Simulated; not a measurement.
# Run report: CH5FOSSi, geometry relaxation

CH5FOSSi, computed with RKS PBE0-D4/def2-TZVP.

The geometry is a transition state displaced along its imaginary mode. The reaction was set up to form O5–H6 and H1–F7 and to break H1–S2 and H6–F7 (atoms counted from 1 in the order of the input); sticks are drawn by distance alone. Figures and captions count atoms from 1; the log counts them from 0 in places.

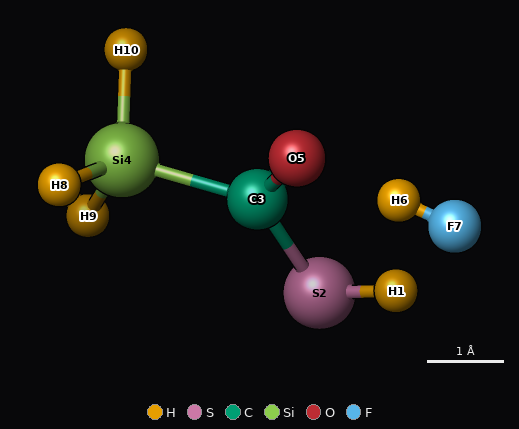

*The starting structure (ball-and-stick view, seen at a tilt; atoms are numbered from 1 in the order of the input).*

Bond lengths as drawn: C–O 1.20 Å, C–S 1.76 Å, C–Si 1.92 Å, F–H 0.81 Å, H–S 1.21 Å and H–Si 1.48 Å.

### Input
```yaml
crystal:
  periodic: [false, false, false]
  atoms:
    - {symbol: H, position_ang: [1.560311, 1.065962, -1.272287]}
    - {symbol: S, position_ang: [1.683251, 0.049153, -0.631551]}
    - {symbol: C, position_ang: [0.024849, 0.053200, -0.050982]}
    - {symbol: Si, position_ang: [-0.570589, -1.333171, 1.129783]}
    - {symbol: O, position_ang: [-0.764702, 0.905916, -0.365743]}
    - {symbol: H, position_ang: [-0.090821, 1.851912, -1.253088]}
    - {symbol: F, position_ang: [0.346628, 2.318794, -1.757086]}
    - {symbol: H, position_ang: [-0.969981, -0.652059, 2.379253]}
    - {symbol: H, position_ang: [0.515815, -2.308907, 1.359091]}
    - {symbol: H, position_ang: [-1.734861, -1.950897, 0.462710]}
basis:
  gaussian: {orbitals: def2-TZVP}
hamiltonian: {xc: pbe0, dispersion: d4}
relax: {f_tol: 0.005, max_steps: 200}
```

Command:
```bash
dft run in.yaml --threads 4 --pin off --events-out ev --progress --plain --max-ram 9574MiB
```

### Output
```
Functional definition: PBE0
  name "PBE0"
  cite "Adamo & Barone, J. Chem. Phys. 110, 6158 (1999) doi:10.1063/1.478522"
  cite "Perdew, Burke & Ernzerhof, Phys. Rev. Lett. 77, 3865 (1996) doi:10.1103/PhysRevLett.77.3865"
  parent pbe
  parameter a = 0.25
  parameter kappa = 0.804
  parameter beta = 0.06672455060314922
  exchange = (1 - a)*pbe_x(kappa = kappa, mu = beta*pi^2/3) + a*exact_x
  correlation = pbe_c(beta = beta)
1246 factors; their error is unknown
mean field evaluation 1: about -24578.7713 eV, gradient 5.5e1 eV
mean field evaluation 2: about -24563.6208 eV, gradient 1.0e2 eV
mean field evaluation 4: about -24583.8004 eV, gradient 6.6e0 eV
mean field evaluation 8: about -24583.8716 eV, gradient 2.2e-1 eV
mean field evaluation 16: about -24583.9472 eV, gradient 1.4e-4 eV
mean field -24583.94717489 eV, -903.4433950795 hartree, gradient 3.3e-5 eV, S^2 0.000000; 0 other end points of the search recorded, 0 dependent functions left out
the calculation of the forces begins
reference -24583.94720461 eV, -903.4433961717 hartree; 29, 29 occupied and 168, 168 virtual orbitals, 1246 factors
relax step   1: F+E_penalty+E_count = -24584.13639431 eV  Δ(F+E_penalty+E_count) = +0.000e0 eV  max|allowed force component| = 7.629e0 eV/Å  Δτ_max = 0.0000 Å  (29 SCF iters, accepted)
these checks for a lower state are left out or cut short: starts, cluster_reference, orbital_swaps, neighbouring_geometries, increment
1246 factors; their error is unknown
mean field -24585.13517895 eV, -903.4870534234 hartree, gradient 1.5e-5 eV, S^2 0.000000; 0 other end points of the search recorded, 0 dependent functions left out
the calculation of the forces begins
reference -24585.13520931 eV, -903.4870545389 hartree; 29, 29 occupied and 168, 168 virtual orbitals, 1246 factors
relax step   2: F+E_penalty+E_count = -24585.32186897 eV  Δ(F+E_penalty+E_count) = -1.185e0 eV  max|allowed force component| = 1.674e0 eV/Å  Δτ_max = 0.1948 Å  (32 SCF iters, accepted)
these checks for a lower state are left out or cut short: starts, cluster_reference, orbital_swaps, neighbouring_geometries, increment
1246 factors; their error is unknown
mean field evaluation 32: about -24585.2370 eV, gradient 2.2e-5 eV
mean field -24585.23704004 eV, -903.4907967492 hartree, gradient 2.2e-5 eV, S^2 0.000000; 0 other end points of the search recorded, 0 dependent functions left out
the calculation of the forces begins
reference -24585.23707054 eV, -903.4907978702 hartree; 29, 29 occupied and 168, 168 virtual orbitals, 1246 factors
relax step   3: F+E_penalty+E_count = -24585.42261748 eV  Δ(F+E_penalty+E_count) = -1.007e-1 eV  max|allowed force component| = 2.790e-1 eV/Å  Δτ_max = 0.0782 Å  (33 SCF iters, accepted)
these checks for a lower state are left out or cut short: starts, cluster_reference, orbital_swaps, neighbouring_geometries, increment
1246 factors; their error is unknown
mean field -24585.24039623 eV, -903.4909200869 hartree, gradient 2.2e-5 eV, S^2 0.000000; 0 other end points of the search recorded, 0 dependent functions left out
the calculation of the forces begins
reference -24585.24042679 eV, -903.4909212100 hartree; 29, 29 occupied and 168, 168 virtual orbitals, 1246 factors
relax step   4: F+E_penalty+E_count = -24585.42571757 eV  Δ(F+E_penalty+E_count) = -3.100e-3 eV  max|allowed force component| = 1.826e-1 eV/Å  Δτ_max = 0.0450 Å  (31 SCF iters, accepted)
these checks for a lower state are left out or cut short: starts, cluster_reference, orbital_swaps, neighbouring_geometries, increment
1246 factors; their error is unknown
mean field -24585.24250849 eV, -903.4909977112 hartree, gradient 1.9e-5 eV, S^2 0.000000; 0 other end points of the search recorded, 0 dependent functions left out
the calculation of the forces begins
reference -24585.24253906 eV, -903.4909988347 hartree; 29, 29 occupied and 168, 168 virtual orbitals, 1246 factors
relax step   5: F+E_penalty+E_count = -24585.42771913 eV  Δ(F+E_penalty+E_count) = -2.002e-3 eV  max|allowed force component| = 1.349e-1 eV/Å  Δτ_max = 0.0264 Å  (34 SCF iters, accepted)
these checks for a lower state are left out or cut short: starts, cluster_reference, orbital_swaps, neighbouring_geometries, increment
1246 factors; their error is unknown
mean field -24585.24359821 eV, -903.4910377576 hartree, gradient 1.8e-5 eV, S^2 0.000000; 0 other end points of the search recorded, 0 dependent functions left out
the calculation of the forces begins
reference -24585.24362878 eV, -903.4910388809 hartree; 29, 29 occupied and 168, 168 virtual orbitals, 1246 factors
relax step   6: F+E_penalty+E_count = -24585.42880770 eV  Δ(F+E_penalty+E_count) = -1.089e-3 eV  max|allowed force component| = 7.425e-2 eV/Å  Δτ_max = 0.0064 Å  (34 SCF iters, accepted)
these checks for a lower state are left out or cut short: starts, cluster_reference, orbital_swaps, neighbouring_geometries, increment
1246 factors; their error is unknown
mean field -24585.24381413 eV, -903.4910456925 hartree, gradient 1.7e-5 eV, S^2 0.000000; 0 other end points of the search recorded, 0 dependent functions left out
the calculation of the forces begins
reference -24585.24384472 eV, -903.4910468168 hartree; 29, 29 occupied and 168, 168 virtual orbitals, 1246 factors
relax step   7: F+E_penalty+E_count = -24585.42897492 eV  Δ(F+E_penalty+E_count) = -1.672e-4 eV  max|allowed force component| = 4.523e-2 eV/Å  Δτ_max = 0.0129 Å  (34 SCF iters, accepted)
these checks for a lower state are left out or cut short: starts, cluster_reference, orbital_swaps, neighbouring_geometries, increment
1246 factors; their error is unknown
mean field evaluation 64: about -24585.2441 eV, gradient 7.7e-5 eV
mean field -24585.24412459 eV, -903.4910571016 hartree, gradient 1.7e-5 eV, S^2 0.000000; 0 other end points of the search recorded, 0 dependent functions left out
the calculation of the forces begins
reference -24585.24415518 eV, -903.4910582257 hartree; 29, 29 occupied and 168, 168 virtual orbitals, 1246 factors
relax step   8: F+E_penalty+E_count = -24585.42924013 eV  Δ(F+E_penalty+E_count) = -2.652e-4 eV  max|allowed force component| = 1.817e-2 eV/Å  Δτ_max = 0.0070 Å  (35 SCF iters, accepted)
these checks for a lower state are left out or cut short: starts, cluster_reference, orbital_swaps, neighbouring_geometries, increment
1246 factors; their error is unknown
mean field -24585.24435892 eV, -903.4910657132 hartree, gradient 1.7e-5 eV, S^2 0.000000; 0 other end points of the search recorded, 0 dependent functions left out
the calculation of the forces begins
reference -24585.24438951 eV, -903.4910668373 hartree; 29, 29 occupied and 168, 168 virtual orbitals, 1246 factors
relax step   9: F+E_penalty+E_count = -24585.42932989 eV  Δ(F+E_penalty+E_count) = -8.977e-5 eV  max|allowed force component| = 6.332e-3 eV/Å  Δτ_max = 0.0111 Å  (35 SCF iters, accepted)
these checks for a lower state are left out or cut short: starts, cluster_reference, orbital_swaps, neighbouring_geometries, increment
1246 factors; their error is unknown
mean field -24585.24439089 eV, -903.4910668879 hartree, gradient 1.7e-5 eV, S^2 0.000000; 0 other end points of the search recorded, 0 dependent functions left out
the calculation of the forces begins
reference -24585.24442148 eV, -903.4910680121 hartree; 29, 29 occupied and 168, 168 virtual orbitals, 1246 factors
relax step  10: F+E_penalty+E_count = -24585.42936131 eV  Δ(F+E_penalty+E_count) = -3.142e-5 eV  max|allowed force component| = 4.229e-3 eV/Å  Δτ_max = 0.0052 Å  (35 SCF iters, accepted)
1246 factors; their error is unknown
mean field evaluation 96: about -24585.2444 eV, gradient 1.4e-3 eV
```

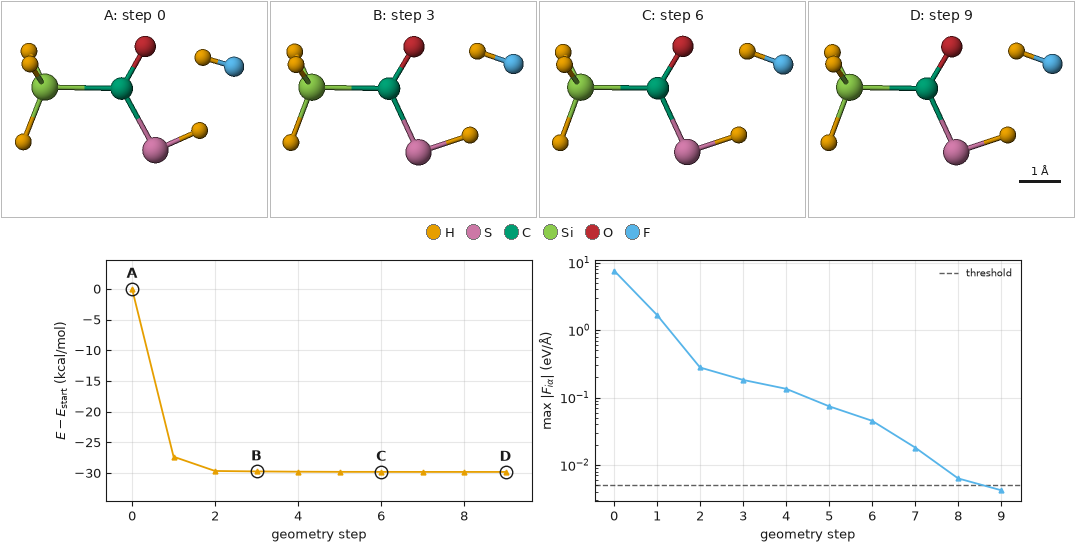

*Frames of the relaxation (ball-and-stick view, seen on its broad side) above the curves, on which the letters mark them (the first geometry is step 0 here and step 1 in the log).*

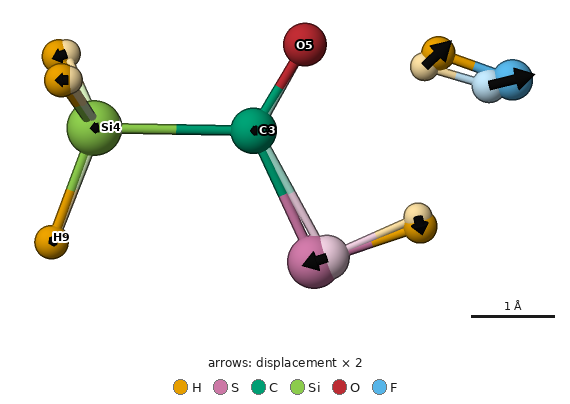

*Start (faint) and end (solid) with the displacements as black arrows, magnified 2 times (ball-and-stick view, seen on its broad side). The two geometries are laid on each other by the best rigid fit.*

The energy falls by 29.8 kcal/mol in 9 geometry steps. The largest force component goes from 7.6 to 0.0042 eV/Å. The largest move after the best rigid fit is that of F7, 0.29 Å. By element the largest moves are F 0.29 Å, H 0.23 Å, S 0.16 Å, Si 0.06 Å, C 0.05 Å, O 0.02 Å. Distances before and after: H1–S2 1.208 → 1.354 Å, H6–F7 0.814 → 0.952 Å, C3–O5 1.204 → 1.218 Å, C3–Si4 1.916 → 1.926 Å. Among the angles that change: S2–C3–Si4 119.7° → 115.8°, S2–C3–O5 122.3° → 124.6°. (Atoms are counted from 1 in the order of the input.)

```
mean field -24585.24439089 eV, -903.4910668878 hartree, gradient 7.4e-5 eV, S^2 0.000000; 1 other end points of the search recorded, 0 dependent functions left out
the calculation of the forces begins
reference -24585.24442148 eV, -903.4910680120 hartree; 29, 29 occupied and 168, 168 virtual orbitals, 1246 factors
Total energy: -24585.42939190 eV, -903.4978655498 hartree
Atom 0 at     1.666732     1.025916    -1.314350 Å, force     0.002430     0.001032    -0.002073 eV/Å
Atom 1 at     1.681947    -0.091004    -0.549641 Å, force    -0.004229     0.001085     0.000179 eV/Å
Atom 2 at     0.013382     0.019017    -0.020715 Å, force     0.004074    -0.001102    -0.000561 eV/Å
Atom 3 at    -0.582304    -1.376124     1.165448 Å, force    -0.000855    -0.001510     0.001435 eV/Å
Atom 4 at    -0.759879     0.900641    -0.350771 Å, force    -0.001111     0.000951     0.000379 eV/Å
Atom 5 at    -0.188416     2.039797    -1.346537 Å, force     0.001080     0.000573    -0.000557 eV/Å
Atom 6 at     0.369207     2.565212    -1.911867 Å, force    -0.000626    -0.000938     0.000973 eV/Å
Atom 7 at    -0.994023    -0.717022     2.426223 Å, force    -0.000829    -0.000033     0.000109 eV/Å
Atom 8 at     0.527146    -2.332056     1.395240 Å, force     0.000202     0.000336     0.000230 eV/Å
Atom 9 at    -1.733892    -2.034473     0.507071 Å, force    -0.000135    -0.000394    -0.000113 eV/Å
Dipole moment:     0.049076    -0.625322     0.415459 e Å
```

### Trajectory as extended XYZ (Å, eV, eV/Å), 10 frames, from step=1 to step=10
```
10
Properties=species:S:1:pos:R:3:forces:R:3 step=1 energy=-24584.13639
H     1.5603    1.0660   -1.2723   -0.2275   4.2871  -2.8193
S     1.6833    0.0492   -0.6316    0.8239  -4.8922   3.0368
C     0.0248    0.0532   -0.0510    0.6338  -0.8171   0.3354
Si   -0.5706   -1.3332    1.1298    0.0842  -0.0348  -0.0126
O    -0.7647    0.9059   -0.3657   -1.3586  -0.0222   0.5378
H    -0.0908    1.8519   -1.2531   -6.2570  -5.7019   6.4604
F     0.3466    2.3188   -1.7571    6.3258   7.3071  -7.6294
H    -0.9700   -0.6521    2.3793   -0.0126  -0.0008   0.0631
H     0.5158   -2.3089    1.3591    0.0388  -0.0677   0.0346
H    -1.7349   -1.9509    0.4627   -0.0509  -0.0575  -0.0067
10
Properties=species:S:1:pos:R:3:forces:R:3 step=2 energy=-24585.32187
H     1.6097    1.0464   -1.2899    0.0177   1.5867  -1.1057
S     1.6928   -0.0224   -0.5761   -0.0576  -1.6744   1.1752
C     0.0176    0.0329   -0.0312    0.2209  -0.1300   0.0161
Si   -0.5729   -1.3606    1.1482   -0.0355  -0.0258   0.0379
O    -0.7742    0.9000   -0.3552   -0.0529  -0.0811   0.0800
H    -0.1444    1.9406   -1.3010   -0.8727  -0.4674   0.6313
F     0.3659    2.4782   -1.8675    0.7746   0.8275  -0.8540
H    -0.9714   -0.6867    2.4044   -0.0078  -0.0114   0.0268
H     0.5142   -2.3390    1.3819    0.0279   0.0022  -0.0118
H    -1.7374   -1.9895    0.4866   -0.0146  -0.0263   0.0043
10
Properties=species:S:1:pos:R:3:forces:R:3 step=3 energy=-24585.42262
H     1.6663    1.0313   -1.3191   -0.0104   0.2658  -0.1610
S     1.6958   -0.0649   -0.5456   -0.1409  -0.2790   0.2348
C     0.0172    0.0244   -0.0235    0.0325   0.1139  -0.1328
Si   -0.5820   -1.3667    1.1594    0.0166  -0.0264   0.0368
O    -0.7680    0.8940   -0.3674    0.0847  -0.1801   0.0780
H    -0.1948    1.9880   -1.3376   -0.0162   0.0661   0.0306
F     0.3676    2.5430   -1.8745    0.0409   0.0402  -0.0893
H    -0.9788   -0.7050    2.4236   -0.0069  -0.0048   0.0004
H     0.5193   -2.3337    1.3815   -0.0005   0.0024   0.0011
H    -1.7428   -2.0106    0.5032    0.0002   0.0019   0.0013
10
Properties=species:S:1:pos:R:3:forces:R:3 step=4 energy=-24585.42572
H     1.6771    1.0507   -1.2905   -0.0087  -0.0283  -0.0097
S     1.6875   -0.0836   -0.5493   -0.0739   0.0135   0.0009
C     0.0109    0.0123   -0.0363    0.0695   0.1343   0.0609
Si   -0.5820   -1.3717    1.1613   -0.0244  -0.0497  -0.0388
O    -0.7617    0.8994   -0.3591    0.0217  -0.0921   0.0272
H    -0.1913    2.0210   -1.3259    0.1117   0.0926  -0.1826
F     0.3607    2.5354   -1.9183   -0.0943  -0.0687   0.1396
H    -0.9779   -0.7096    2.4257    0.0075   0.0130  -0.0106
H     0.5212   -2.3369    1.3823   -0.0008   0.0020  -0.0007
H    -1.7446   -2.0172    0.5103   -0.0081  -0.0165   0.0138
10
Properties=species:S:1:pos:R:3:forces:R:3 step=5 energy=-24585.42772
H     1.6698    1.0390   -1.3076   -0.0026  -0.0604   0.0283
S     1.6862   -0.0840   -0.5461   -0.0229   0.0777   0.0014
C     0.0160    0.0215   -0.0206   -0.0279  -0.0075  -0.1125
Si   -0.5822   -1.3732    1.1630    0.0026   0.0052   0.0241
O    -0.7642    0.8926   -0.3671    0.0369  -0.0284   0.0717
H    -0.1937    2.0199   -1.3411    0.1314   0.1220  -0.1349
F     0.3698    2.5549   -1.9029   -0.1185  -0.1090   0.1179
H    -0.9815   -0.7115    2.4264   -0.0032  -0.0062   0.0071
H     0.5223   -2.3366    1.3849    0.0003   0.0022   0.0013
H    -1.7426   -2.0226    0.5113    0.0038   0.0043  -0.0043
10
Properties=species:S:1:pos:R:3:forces:R:3 step=6 energy=-24585.42881
H     1.6662    1.0377   -1.3086    0.0055  -0.0040   0.0039
S     1.6872   -0.0789   -0.5423   -0.0200  -0.0005   0.0031
C     0.0147    0.0188   -0.0242   -0.0058   0.0313  -0.0239
Si   -0.5825   -1.3741    1.1625    0.0016  -0.0033   0.0090
O    -0.7631    0.8950   -0.3617    0.0153  -0.0422   0.0215
H    -0.1903    2.0195   -1.3437    0.0565   0.0743  -0.0615
F     0.3697    2.5544   -1.9043   -0.0525  -0.0521   0.0478
H    -0.9805   -0.7123    2.4263   -0.0020  -0.0018   0.0012
H     0.5220   -2.3374    1.3848    0.0005  -0.0006   0.0001
H    -1.7434   -2.0228    0.5113    0.0009  -0.0011  -0.0013
10
Properties=species:S:1:pos:R:3:forces:R:3 step=7 energy=-24585.42897
H     1.6667    1.0330   -1.3077   -0.0001   0.0038  -0.0007
S     1.6792   -0.0824   -0.5405   -0.0448  -0.0025   0.0145
C     0.0043    0.0228   -0.0228    0.0419   0.0139  -0.0272
Si   -0.5831   -1.3752    1.1638   -0.0046  -0.0032   0.0091
O    -0.7703    0.9009   -0.3603    0.0243  -0.0291   0.0105
H    -0.1852    2.0295   -1.3500    0.0316   0.0452  -0.0361
F     0.3810    2.5557   -1.9096   -0.0410  -0.0339   0.0337
H    -0.9819   -0.7209    2.4313   -0.0032   0.0015   0.0001
H     0.5300   -2.3303    1.3800   -0.0026   0.0033  -0.0013
H    -1.7407   -2.0332    0.5159   -0.0015   0.0012  -0.0025
10
Properties=species:S:1:pos:R:3:forces:R:3 step=8 energy=-24585.42924
H     1.6668    1.0332   -1.3069    0.0035  -0.0003  -0.0010
S     1.6816   -0.0835   -0.5415   -0.0052  -0.0016  -0.0008
C     0.0093    0.0200   -0.0231    0.0085   0.0076  -0.0013
Si   -0.5826   -1.3757    1.1642   -0.0058   0.0004   0.0002
O    -0.7656    0.8983   -0.3590    0.0037  -0.0127   0.0058
H    -0.1871    2.0314   -1.3489    0.0089   0.0182  -0.0154
F     0.3745    2.5579   -1.9111   -0.0129  -0.0094   0.0110
H    -0.9833   -0.7182    2.4294    0.0000  -0.0003   0.0001
H     0.5272   -2.3336    1.3833   -0.0007  -0.0005   0.0022
H    -1.7409   -2.0299    0.5137    0.0001  -0.0014  -0.0008
10
Properties=species:S:1:pos:R:3:forces:R:3 step=9 energy=-24585.42933
H     1.6702    1.0266   -1.3106   -0.0012   0.0051  -0.0037
S     1.6825   -0.0896   -0.5452    0.0023  -0.0012  -0.0009
C     0.0124    0.0190   -0.0216   -0.0040   0.0036  -0.0006
Si   -0.5826   -1.3759    1.1650   -0.0016  -0.0046   0.0035
O    -0.7614    0.8991   -0.3545    0.0060  -0.0043   0.0018
H    -0.1886    2.0378   -1.3484   -0.0001   0.0063  -0.0042
F     0.3674    2.5662   -1.9128    0.0002  -0.0063   0.0044
H    -0.9895   -0.7176    2.4277   -0.0007   0.0011   0.0003
H     0.5267   -2.3332    1.3906   -0.0007   0.0004   0.0006
H    -1.7371   -2.0325    0.5100   -0.0001  -0.0002  -0.0013
10
Properties=species:S:1:pos:R:3:forces:R:3 step=10 energy=-24585.42936
H     1.6667    1.0259   -1.3143    0.0024   0.0010  -0.0021
S     1.6819   -0.0910   -0.5496   -0.0042   0.0011   0.0002
C     0.0134    0.0190   -0.0207    0.0041  -0.0011  -0.0006
Si   -0.5823   -1.3761    1.1654   -0.0009  -0.0015   0.0014
O    -0.7599    0.9006   -0.3508   -0.0011   0.0010   0.0004
H    -0.1884    2.0398   -1.3465    0.0011   0.0006  -0.0006
F     0.3692    2.5652   -1.9119   -0.0006  -0.0009   0.0010
H    -0.9940   -0.7170    2.4262   -0.0008   0.0000   0.0001
H     0.5271   -2.3321    1.3952    0.0002   0.0003   0.0002
H    -1.7339   -2.0345    0.5071   -0.0001  -0.0004  -0.0001
```

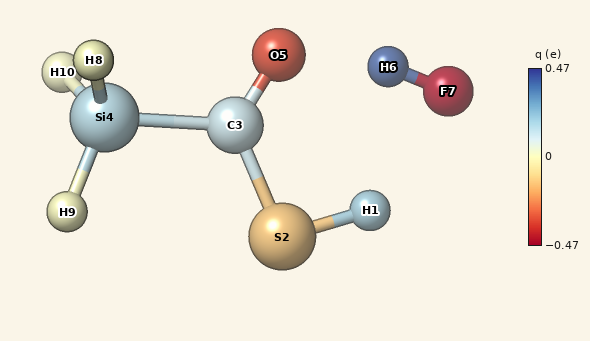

*Mulliken charges, as the colour of each atom (ball-and-stick view, seen at a tilt; atoms are numbered from 1 in the order of the input).*

By element: H +0.01 to +0.41, S −0.14, C +0.13, Si +0.16, O −0.34 and F −0.45 e.

### Key numbers

```tsv
quantity	value
outcome	converged
total energy	−24585.4294 eV
mean-field energy	−24585.2444 eV
dispersion energy	−0.1850 eV
SCF solution under orbital rotations	stable
largest force (length of the vector) at the end	0.004 eV/Å
dipole moment	3.61 D
hardware	4 threads of Arm Neoverse V1, 23 GiB of memory available, shared host
wall time	39 s (CPU time 2.4 min)
peak memory	0.52 GiB
```
